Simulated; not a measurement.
## Run report: Eu₂GdSn₃Hg₃, single-point calculation (part 1 of 3)

Eu₂GdSn₃Hg₃ (18 atoms in the cell), computed with DFT PBEsol, scalar-relativistic, plane waves, PAW, spin-polarised.

The structure derives from a Materials Project entry. It belongs to a series of runs on one base structure; here: search for the state of the open shells. Figures and captions count atoms from 1; the log counts them from 0 in places.

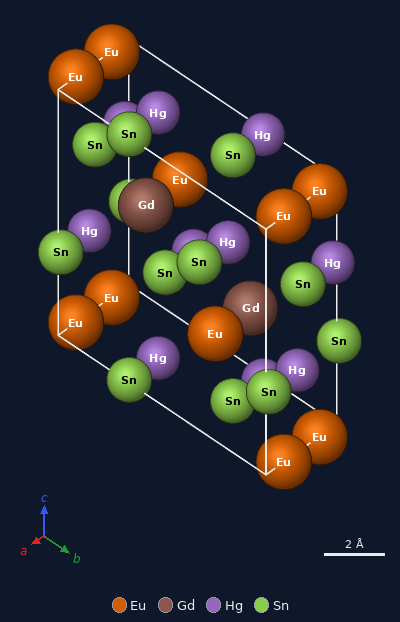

Fig. 1: The input geometry (spheres-only view of the cell of the calculation, seen slightly off an axis). An atom can appear more than once, as a periodic image.

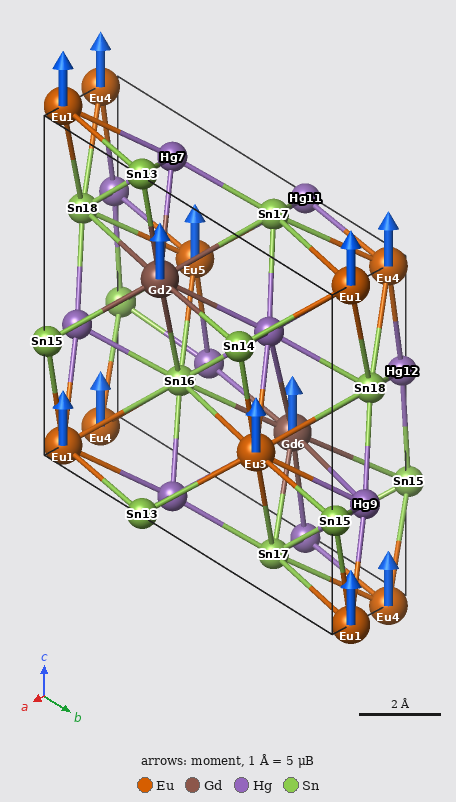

Fig. 2: Magnetic moments of the sites as blue arrows (ball-and-stick view of the cell of the calculation, seen slightly off an axis; atoms are numbered from 1 in the order of the input); small moments hardly show. The run is collinear, so the axis drawn is arbitrary. Site moments: Gd6 (7.07 μB); Gd2 (7.06 μB); Eu4 (6.88 μB); Eu1, Eu3, Eu5 (6.87 μB). They are counted near the atoms and needn't add up to the moment of the cell.

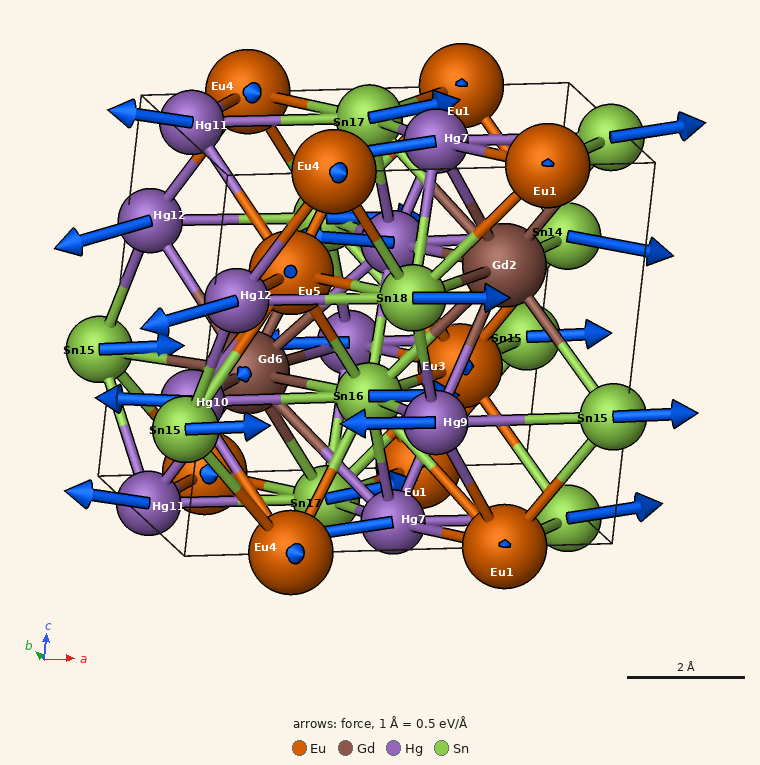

Fig. 3: Forces on the atoms as blue arrows (ball-and-stick view of the cell of the calculation, seen slightly off an axis; atoms are numbered from 1 in the order of the input); the smallest are left out. The largest act on Sn14 (0.95 eV/Å); Hg8, Hg12 (0.91 eV/Å); Hg7 (0.88 eV/Å); Sn13 (0.87 eV/Å), among others. 

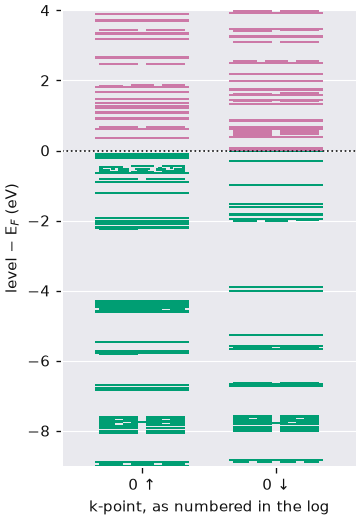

Fig. 4: Kohn–Sham levels near the Fermi level (dotted) at the few k-points that the log prints; levels within 0.02 eV of each other stand side by side. Among these points the highest filled and lowest empty levels are 0.05 eV apart, which is the gap on the mesh.

The input and output of the run follow.

The input:
```yaml
crystal:
  lattice:
    - [0.0, 0.0, 7.4602894868]
    - [7.3296914441, 4.2317993226, 0.0]
    - [-7.3296914391, 4.2317993311, 0.0]
  atoms:
    - { symbol: Eu, position: [0.7487818522, 0.0007467919, 0.0004637058], spin: 6.0 }
    - { symbol: Gd, position: [0.7488602013, 0.3370942876, 0.6683011059], spin: 7.0 }
    - { symbol: Eu, position: [0.7462318686, 0.6704583581, 0.3339544553], spin: 6.0 }
    - { symbol: Eu, position: [0.2496561749, 0.0040452989, 0.0004710507], spin: 6.0 }
    - { symbol: Eu, position: [0.2495578433, 0.3317190813, 0.6669352932], spin: 6.0 }
    - { symbol: Gd, position: [0.2489144287, 0.6704112651, 0.3348137436], spin: 7.0 }
    - { symbol: Hg, position: [0.5543155822, 0.3307430692, 1.0021328745] }
    - { symbol: Hg, position: [0.5554546349, 0.6672832276, 0.6647644977] }
    - { symbol: Hg, position: [0.5539959, -7.83078e-05, 0.3326194108] }
    - { symbol: Hg, position: [0.0515126718, 0.3299921026, 0.3345245626] }
    - { symbol: Hg, position: [0.0504115344, 0.6642736461, 0.9975222079] }
    - { symbol: Hg, position: [0.0549656449, 0.001559129, 0.6687100835] }
    - { symbol: Sn, position: [0.9633023427, 0.3300938676, 0.9983147248] }
    - { symbol: Sn, position: [0.9630473315, 0.6672817061, 0.6685060864] }
    - { symbol: Sn, position: [0.9698797002, 0.002624223, 0.3332221698] }
    - { symbol: Sn, position: [0.4649380992, 0.3346452458, 0.3347311324] }
    - { symbol: Sn, position: [0.4648567852, 0.6595601681, 0.9963677051] }
    - { symbol: Sn, position: [0.4663771036, -0.0033214769, 0.6634816455] }
basis:
  ecutwfc: 420
kpoints:
  mp_grid: { grid: [1, 1, 1], shift: [0.0, 0.0, 0.0] }
hamiltonian:
  xc: pbesol
scf:
  occupations: { method: gaussian, width: 0.05 }
output:
  forces: true
  stress: true
  eigenvalues: true
  populations: true
  hubbard: { sites: [{ species: Eu, l: f }, { species: Gd, l: f }] }
magnetization:
  spin_polarized: true
```

Launch command:
```bash
dft run input.yaml --threads 8 --pin off --max-ram 14336MiB --backend cpu --events-out ev --progress --plain --runs-dir out
```

Output:
```
Warning: where an SCF of this run starts from atoms to list the orders of its open shells, Eu (sites 0, 2, 3, 4, from 0) starts with 6.32 μB on its 4f shell, in the place of the 6.00 μB that the deck gives it: an open f shell starts with all that it can hold by Hund's first rule. To start from spheres of the given moment, type scf.initial_density.shell_occupations: []
Eu: projections on atomic orbitals take those of the free atom [Kr 4d10] 4f7 5s2 5p6 5d0 6s2, of charge +0.00 (hamiltonian.pseudopotentials.projection_atoms); the dataset's partial waves leave at most 1.0e-3 of an orbital's norm unspanned inside its sphere
Gd: projections on atomic orbitals take those of the free atom [Kr 4d10] 4f7 5s2 5p6 5d1 6s2, of charge +0.00 (hamiltonian.pseudopotentials.projection_atoms); the dataset's partial waves leave at most 2.5e-4 of an orbital's norm unspanned inside its sphere
Engine: dft, aarch64-unknown-linux-gnu
Pseudopotentials: kind: paw
Pseudopotential: Eu, paw, valence charge 17, recommended cutoff 420 eV (normal), Eu.paw
Pseudopotential: Gd, paw, valence charge 18, recommended cutoff 420 eV (normal), Gd.paw
Pseudopotential: Hg, paw, valence charge 20, recommended cutoff 420 eV (normal), Hg.paw
Pseudopotential: Sn, paw, valence charge 14, recommended cutoff 420 eV (normal), Sn.paw
Functional definition: PBEsol
  exchange = pbesol_x
  correlation = pbesol_c
Crystal: 18 atoms, lattice volume = 462.803 Å³
Basis set: ecut = 420 eV, 9019 PW (Γ), exchange–correlation on 100×120×120 points (8 copies of the dense FFT grid, shifted against one another)
Bands: 208, of which v1, the nominal top of the filled ones, is band 154 counted from 1 (153 counted from 0)
Symmetry: 1 space group operations
Space group: P1 (ITA 1), of the structure as read, at distance tolerance 7.7e-5 Å
Magnetic group: BNS 1.1 (UNI 1), of the structure as read, at distance tolerance 7.7e-5 Å
k-points: 1
Non-local potential: Eu, projectors of the file, l = 0: 3, l = 1: 2, l = 2: 2, l = 3: 3
Non-local potential: Gd, projectors of the file, l = 0: 3, l = 1: 2, l = 2: 2, l = 3: 3
Non-local potential: Hg, projectors of the file, l = 0: 3, l = 1: 2, l = 2: 2, l = 3: 1
Non-local potential: Sn, projectors of the file, l = 0: 2, l = 1: 2, l = 2: 2, l = 3: 2
PAW form: soft (Blöchl's): semilocal exchange-correlation on the pseudo side does not see the compensation charge
PAW frozen core: Eu, regenerated for the run's functional, and the local potential with it (the file was generated under x = pbe(κ = 0.804, μ = 0.2195149727645171), c = pbe(β = 0.06672455060314922))
PAW frozen core: Gd, regenerated for the run's functional, and the local potential with it (the file was generated under x = pbe(κ = 0.804, μ = 0.2195149727645171), c = pbe(β = 0.06672455060314922))
PAW frozen core: Hg, regenerated for the run's functional, and the local potential with it (the file was generated under x = pbe(κ = 0.804, μ = 0.2195149727645171), c = pbe(β = 0.06672455060314922))
PAW frozen core: Sn, regenerated for the run's functional, and the local potential with it (the file was generated under x = pbe(κ = 0.804, μ = 0.2195149727645171), c = pbe(β = 0.06672455060314922))
PAW one-centre angular grid: Eu, 590 points (default); XC on 64 Gauss nodes
PAW one-centre angular grid: Gd, 590 points (default); XC on 64 Gauss nodes
PAW one-centre angular grid: Hg, 590 points (default); XC on 64 Gauss nodes
PAW one-centre angular grid: Sn, 590 points (default); XC on 64 Gauss nodes
Initial density: superposition of atomic densities (chi_scale 0.1, normalization cell, long waves kept (reshape's long-wave potential 0.04 eV rms))
Starting moments: Σ|m| = 38 μB on 6 of 18 sites
Initial wavefunctions: pseudopotential atomic-orbital guess
Functional: x = pbesol(κ = 0.804, μ = 0.12345679012345678), c = pbesol(β = 0.046)
```

Time and hardware: the PBEsol single point behind this (18 atoms in its input) took 12 s on 8 threads of Arm Neoverse V1, with a peak memory of 1 GiB. The host was shared with other jobs. The program was a development build.
